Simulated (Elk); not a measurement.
## EuGe3Rh: moments or none

Wanted: the moments of EuGe3Rh and the energy gained by spin polarisation.

Method: PBE; all-electron APW+lo, Dirac cores, scalar-relativistic bands, in Elk 11.2.3 (patched build).

## Step 1: Starting point

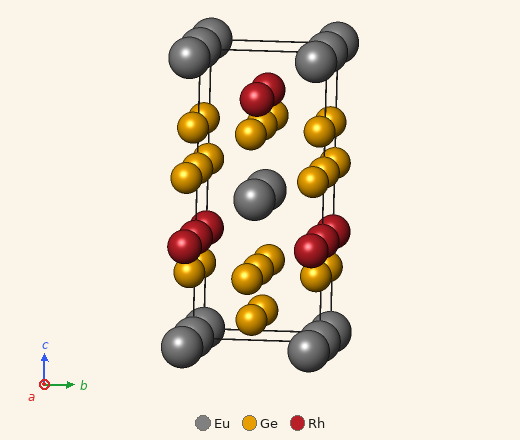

Start, viewed slightly off an axis; europium grey, germanium orange, rhodium red. 2×1×1 cells are drawn. This picture shows the conventional cell, with its axes. Some periodic images of atoms are drawn too.

The cell comes from a database of computed structures and need not be the stable phase.

## Step 2: Start 1: ferro +

Parallel moments need no larger cell; this start tests for a ferromagnetic state only.

The last three numbers of an atom's line are a seed field in its sphere. It points against the wanted moment and shrinks by the factor reducebf each loop.

Input file elk.in:

```
tasks
  0
  33
  73

xctype
  20

reducebf
  0.6

epsengy
  1e-05

maxscl
  100

rgkmax
  7.0

nempty
  8

swidth
  0.003

lmaxi
  3

spinpol
  .true.

sppath
  './'

avec
  -4.16668920084 4.16668920084 9.51477464687
  4.16668920084 -4.16668920084 9.51477464687
  4.16668920084 4.16668920084 -9.51477464687

atoms
  3
  'Eu.in'
  1
  0.0019568300 0.0019568300 0.0000000000   0.000000 0.000000 -0.375000
  'Ge.in'
  3
  0.2442686700 0.7442686700 0.5000000000   0.000000 0.000000 0.000000
  0.7442686700 0.2442686700 0.5000000000   0.000000 0.000000 0.000000
  0.5865391400 0.5865391400 0.0000000000   0.000000 0.000000 0.000000
  'Rh.in'
  1
  0.3487667000 0.3487667000 0.0000000000   0.000000 0.000000 0.000000

ngridk
  8 8 8

plot3d
  0 0 0
  1 0 0
  0 1 0
  0 0 1
  30 30 30
```

Command:

```
$ OMP_NUM_THREADS=4 elk
```

Numbers of over 12 decimals in the logs are rounded to 6 here.

What it wrote:

```text
Warning(init1): few empty states an atom for a second variation :    8.000000000
 they are its basis, with spin, DFT+U, afieldc (12 by default), in Hartree-Fock and RDMFT; 30 and more for pressures
Warning(gndstate): core states of species 2 leak from the muffin-tin :   0.1390623556E-02

--- INFO.OUT ---
┌─────────────────────────┐
│ Elk code version 11.2.3 │
└─────────────────────────┘

All units are atomic (Hartree, Bohr, etc.)

┌─────────────────────────────────────────────────┐
│ Ground-state run starting from atomic densities │
└─────────────────────────────────────────────────┘

Lattice vectors :
  -4.166689201       4.166689201       9.514774647
   4.166689201      -4.166689201       9.514774647
   4.166689201       4.166689201      -9.514774647

Reciprocal lattice vectors :
  0.3109837073E-16  0.7539781592      0.3301804583
  0.7539781592      0.3109837073E-16  0.3301804583
  0.7539781592      0.7539781592     -0.1035651995E-16

Unit cell volume      :    660.7553863
Brillouin zone volume :   0.3754039976

Muffin-tin inner radius fraction :   0.1000000000E-01

Nuclei treated as point charges

Species : 1 (Eu)
 parameters loaded from : Eu.in
 name : europium
 nuclear charge    :   -63.00000000
 electronic charge :    63.00000000
 atomic mass :    277013.4259
 muffin-tin radius :    2.800000000
 number of radial points in muffin-tin :   1393
 inner part over the whole radius :   0.9899008687E-02
 number on inner part of muffin-tin    :    997
 approximate nuclear radius :   0.9548609764E-04
 number of mesh points to nuclear radius :    510
 atomic positions (lattice), magnetic fields (Cartesian) :
  1 :   0.00000000  0.00000000  0.00000000    0.00000000  0.00000000 -0.37500000

Species : 2 (Ge)
 parameters loaded from : Ge.in
 name : germanium
 nuclear charge    :   -32.00000000
 electronic charge :    32.00000000
 atomic mass :    132414.6196
 muffin-tin radius :    2.147857136
 number of radial points in muffin-tin :    993
 inner part over the whole radius :   0.9917237696E-02
 number on inner part of muffin-tin    :    700
 approximate nuclear radius :   0.7637961215E-04
 number of mesh points to nuclear radius :    342
 atomic positions (lattice), magnetic fields (Cartesian) :
  1 :   0.24231184  0.74231184  0.50000000    0.00000000  0.00000000  0.00000000
  2 :   0.74231184  0.24231184  0.50000000    0.00000000  0.00000000  0.00000000
  3 :   0.58458231  0.58458231  0.00000000    0.00000000  0.00000000  0.00000000

Species : 3 (Rh)
 parameters loaded from : Rh.in
 name : rhodium
 nuclear charge    :   -45.00000000
 electronic charge :    45.00000000
 atomic mass :    187585.2511
 muffin-tin radius :    2.326845231
 number of radial points in muffin-tin :   1193
 inner part over the whole radius :   0.9985500747E-02
 number on inner part of muffin-tin    :    847
 approximate nuclear radius :   0.8524867730E-04
 number of mesh points to nuclear radius :    426
 atomic positions (lattice), magnetic fields (Cartesian) :
  1 :   0.34680987  0.34680987  0.00000000    0.00000000  0.00000000  0.00000000

Total number of atoms per unit cell :    5
Total muffin-tin volume :    269.2390608
 ratio of muffin-tin to unit cell volume :   0.4074716096

Spin treatment :
 spin-polarised
 global magnetic field (Cartesian) :    0.000000000       0.000000000       0.000000000
 collinear magnetisation in z-direction

Number of Bravais lattice symmetries :   16
Number of crystal symmetries         :    8
Crystal has no inversion symmetry
Complex Hermitian eigensolver will be used

k-point grid :      8     8     8
k-point offset :    0.000000000       0.000000000       0.000000000
k-point set is reduced with full crystal symmetry group
Total number of k-points :      100

Muffin-tin radius times maximum |G+k| :    7.000000000
 using average radius
Maximum |G+k| for APW functions       :    3.024955893
Maximum (1/2)|G+k|²                   :    4.575179077
Maximum |G| for potential and density :    12.00000000
Constant for pseudocharge density :    8
 order of it for each species :   15  15  15
 order of it for pair densities of each species (exact exchange by exxq0 0: 15) :   14   8  10
Radial integration step length :    1

G-vector grid sizes :     45    45    45
Number of G-vectors :    19253

Maximum angular momentum used for
 APW functions            :    8
 outer part of muffin-tin :    6
 inner part of muffin-tin :    3

Total nuclear charge    :   -204.0000000
Total core charge       :    128.0000000
Total valence charge    :    76.00000000
Total excess charge     :    0.000000000
Total electronic charge :    204.0000000

Effective Wigner radius, rₛ :   0.9178547895

Number of empty states         :     40
Total number of valence states :    158
Total number of core states    :    128

Third-order local-orbitals added for an l without core states : T
Total number of local-orbitals :    112

Exchange-correlation functional :     20     0     0
 Perdew-Burke-Ernzerhof, Phys. Rev. Lett. 77, 3865 (1996)
 gradient requirement :    1
 generalised gradient approximation (GGA)

Smearing type :    3
 Fermi-Dirac
Smearing width :   0.3000000000E-02
Effective electronic temperature (K) :    947.3250744

Mixing type :    3
 Broyden mixing, J. Phys. A: Math. Gen. 17, L317 (1984)

Kohn-Sham potential initialised from atomic data

┌──────────────────────────────┐
│ Self-consistent loop started │
└──────────────────────────────┘

┌─────────────────┐
│ Loop number : 1 │
└─────────────────┘

Energies :
 Fermi                       :     0.263620
 sum of occupied eigenvalues :     -13164.050513892
 electron kinetic            :      23166.036972919
 core electron kinetic       :      22412.727366489
 Coulomb                     :     -44480.966841881
 Coulomb potential           :     -35640.396461068
 nuclear-nuclear             :     -2438.1401689873
 electron-nuclear            :     -48499.435101589
 Hartree                     :      6456.6084286956
 Madelung                    :     -26660.768611347
 xc potential                :     -689.40449189039
 xc effective B-field        :    -0.194381
 external B-field            :      0.000000
 exchange                    :     -607.35195553367
 correlation                 :     -10.683775428029
 electron entropic           :    -0.12685784881690E-01
 total energy                :     -21932.978285709
 (external B-field energy excluded from total)

Density of states at Fermi energy :    473.6267603
 (states/Hartree/unit cell)

Estimated indirect band gap :   0.8179547721E-04
 from k-point 67 to k-point 23
Estimated direct band gap   :   0.3734759590E-03
 at k-point 19

Charges :
 core                        :    128.0000000
[...]
atom 3                    :   0.2126642139E-02
  species : 3 (Rh)
   atom 1                    :   0.2873097557E-01
 total in muffin-tins        :    3.907013060
 total moment                :    4.140059537

┌─────────────────┐
│ Loop number : 2 │
└─────────────────┘

Energies :
 Fermi                       :     0.247543
 sum of occupied eigenvalues :     -13165.073249474
 electron kinetic            :      23176.903124577
 core electron kinetic       :      22410.592294688
 Coulomb                     :     -44494.931470034
 Coulomb potential           :     -35620.122592956
 nuclear-nuclear             :     -2438.1401689873
 electron-nuclear            :     -48547.691081377
 Hartree                     :      6490.8997803306
 Madelung                    :     -26684.870173556
 xc potential                :     -721.50216049845
 xc effective B-field        :    -0.282658
 external B-field            :      0.000000
 exchange                    :     -608.32557403162
 correlation                 :     -10.688726566797
 electron entropic           :    -0.11316350940400E-01
 total energy                :     -21937.053962406
 (external B-field energy excluded from total)

Density of states at Fermi energy :    415.5089615
 (states/Hartree/unit cell)

Estimated indirect band gap :   0.1548029853E-03
 from k-point 83 to k-point 84
Estimated direct band gap   :   0.1004614380E-02
 at k-point 47

Charges :
 core                        :    128.0000000
 valence                     :    76.00000000
 interstitial                :    11.00788592
 muffin-tins (core leakage)
  species : 1 (Eu)
   atom 1                    :    59.11932292     (  0.1893101827E-04)
  species : 2 (Ge)
   atom 1                    :    30.07055106     (  0.1432129512E-02)
   atom 2                    :    30.07055106     (  0.1432129512E-02)
   atom 3                    :    30.12423317     (  0.1430342640E-02)
  species : 3 (Rh)
   atom 1                    :    43.60745586     ( -0.1684177668E-06)
 total in muffin-tins        :    192.9921141
 total calculated charge     :    203.9954111
 total charge                :    204.0000000
 error                       :   0.4588872965E-02

Moments :
 interstitial                :   0.1705077423
 muffin-tins
  species : 1 (Eu)
   atom 1                    :    4.668164890
  species : 2 (Ge)
   atom 1                    :  -0.7258272263E-02
   atom 2                    :  -0.7258272263E-02
   atom 3                    :  -0.4814057037E-02
  species : 3 (Rh)
   atom 1                    :  -0.1179575824E-01
 total in muffin-tins        :    4.637038530
 total moment                :    4.807546272

RMS change in Kohn-Sham potential (target) :    2.464836992     (  0.1000000000E-05)
Absolute change in total energy (target)   :    4.075676697     (  0.1000000000E-04)

[... loops 3 to 23 left out ...]

┌──────────────────┐
│ Loop number : 24 │
└──────────────────┘

Energies :
 Fermi                       :     0.300142
 sum of occupied eigenvalues :     -13149.910212847
 electron kinetic            :      23218.816080397
 core electron kinetic       :      22412.125607301
 Coulomb                     :     -44531.927643608
 Coulomb potential           :     -35557.638373494
 nuclear-nuclear             :     -2438.1401689873
 electron-nuclear            :     -48684.404721614
 Hartree                     :      6590.6172469935
 Madelung                    :     -26753.108456861
 xc potential                :     -810.50745270387
 xc effective B-field        :    -0.580467
 external B-field            :      0.000000
 exchange                    :     -611.29559148487
 correlation                 :     -10.701299559678
 electron entropic           :    -0.25709436857844E-02
 total energy                :     -21935.111025199
 (external B-field energy excluded from total)

Density of states at Fermi energy :    74.54362524
 (states/Hartree/unit cell)

Estimated indirect band gap :   0.6599025096E-03
 from k-point 4 to k-point 73
Estimated direct band gap   :   0.3700952429E-02
 at k-point 16

Charges :
 core                        :    128.0000000
 valence                     :    76.00000000
 interstitial                :    9.761402774
 muffin-tins (core leakage)
  species : 1 (Eu)
   atom 1                    :    61.09191716     (  0.1760208656E-04)
  species : 2 (Ge)
   atom 1                    :    29.90733932     (  0.1388723962E-02)
   atom 2                    :    29.90733932     (  0.1388723962E-02)
   atom 3                    :    29.92198082     (  0.1390623552E-02)
  species : 3 (Rh)
   atom 1                    :    43.41002061     ( -0.1748383127E-06)
 total in muffin-tins        :    194.2385972
 total calculated charge     :    203.9955417
 total charge                :    204.0000000
 error                       :   0.4458330054E-02

Moments :
 interstitial                :   0.1325624443
 muffin-tins
  species : 1 (Eu)
   atom 1                    :    6.724784959
  species : 2 (Ge)
   atom 1                    :  -0.1455145282E-01
   atom 2                    :  -0.1455145282E-01
   atom 3                    :  -0.1371857262E-01
  species : 3 (Rh)
   atom 1                    :  -0.3621114782E-01
 total in muffin-tins        :    6.645752333
 total moment                :    6.778314777

RMS change in Kohn-Sham potential (target) :   0.1706801127E-06 (  0.1000000000E-05)
Absolute change in total energy (target)   :   0.4000976332E-06 (  0.1000000000E-04)

Convergence targets achieved

┌──────────────────┐
│ Loop number : 25 │
└──────────────────┘

Energies :
 Fermi                       :     0.300142
 sum of occupied eigenvalues :     -13149.910221432
 electron kinetic            :      23218.816077219
 core electron kinetic       :      22412.125599381
 Coulomb                     :     -44531.927650219
 Coulomb potential           :     -35557.638367114
 nuclear-nuclear             :     -2438.1401689873
 electron-nuclear            :     -48684.404741818
 Hartree                     :      6590.6172605868
 Madelung                    :     -26753.108466662
 xc potential                :     -810.50746460976
 xc effective B-field        :    -0.580467
 external B-field            :      0.000000
 exchange                    :     -611.29559195757
 correlation                 :     -10.701299569735
 electron entropic           :    -0.25709467662120E-02
 total energy                :     -21935.111035474
 (external B-field energy excluded from total)

Density of states at Fermi energy :    74.54369548
 (states/Hartree/unit cell)

Estimated indirect band gap :   0.6599127305E-03
 from k-point 4 to k-point 73
Estimated direct band gap   :   0.3701037775E-02
 at k-point 34

Charges :
 core                        :    128.0000000
 valence                     :    76.00000000
 interstitial                :    9.761402456
 muffin-tins (core leakage)
  species : 1 (Eu)
   atom 1                    :    61.09191693     (  0.1760208758E-04)
  species : 2 (Ge)
   atom 1                    :    29.90733923     (  0.1388723969E-02)
   atom 2                    :    29.90733923     (  0.1388723969E-02)
   atom 3                    :    29.92198072     (  0.1390623556E-02)
  species : 3 (Rh)
   atom 1                    :    43.41002144     ( -0.1748387284E-06)
 total in muffin-tins        :    194.2385975
 total calculated charge     :    203.9955417
 total charge                :    204.0000000
 error                       :   0.4458330132E-02

Moments :
 interstitial                :   0.1325628805
 muffin-tins
  species : 1 (Eu)
   atom 1                    :    6.724784309
  species : 2 (Ge)
   atom 1                    :  -0.1455126936E-01
   atom 2                    :  -0.1455126936E-01
   atom 3                    :  -0.1371826708E-01
  species : 3 (Rh)
   atom 1                    :  -0.3621362200E-01
 total in muffin-tins        :    6.645749881
 total moment                :    6.778312762

┌──────────────────────────────┐
│ Self-consistent loop stopped │
└──────────────────────────────┘

Warning : core states of species 2 leak from the muffin-tin :   0.1390623556E-02

Wrote STATE.OUT
```

It took 27 min on 4 threads of Arm Neoverse N1, shared host; peak memory 0.7 GiB; 1.8 h of CPU time.

Spin moment in the muffin-tin sphere by atom:

| atom | spin moment in the muffin-tin sphere (μB) |
| --- | --- |
| Eu1 | 6.72 |
| Ge2 | -0.01 |
| Ge3 | -0.01 |
| Ge4 | -0.01 |
| Rh5 | -0.04 |

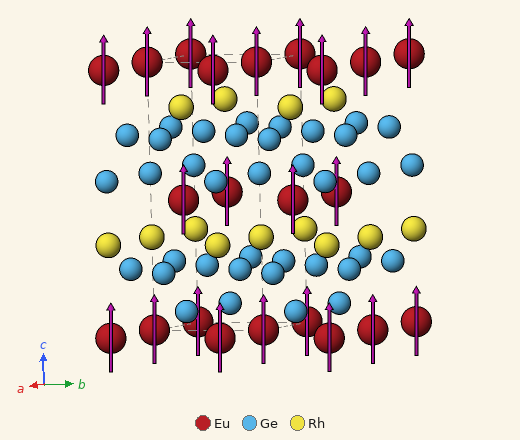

Spin moment in the muffin-tin sphere as arrows, the longest 6.72 μB. Up and down stand for the sign. Arrows give size and sign along the axis of quantisation, drawn up and down the page. 2×2×1 conventional cells are drawn. Some periodic images of atoms are drawn too.

Read from the output:

| Item | Value |
| --- | --- |
| density of states at the Fermi level | 2.739 states/eV/cell |
| moment between the spheres | 0.1326 μB |
| magnetization | 6.778 μB |
| final state | ferromagnetic |

After 25 cycles the largest moment stands at 6.72 μB.

[end of part 1 of 2]

[Logs and program files are shortened in this print: banners, set-up blocks, solver, clock and traceback lines can be left out without a mark of their own.]

[Logs are printed without paths, hosts, clocks, repeated set-up lines and the standing remarks that a program may print on its own settings, such as how far it seeks lower states.]

[Hosts, paths, dates, database ids (printed as entryN), source tags and the programs' standing remarks are cut or masked in the printed files.]

[Where a cell is said to come from a database of computed structures, the database is the Materials Project.]
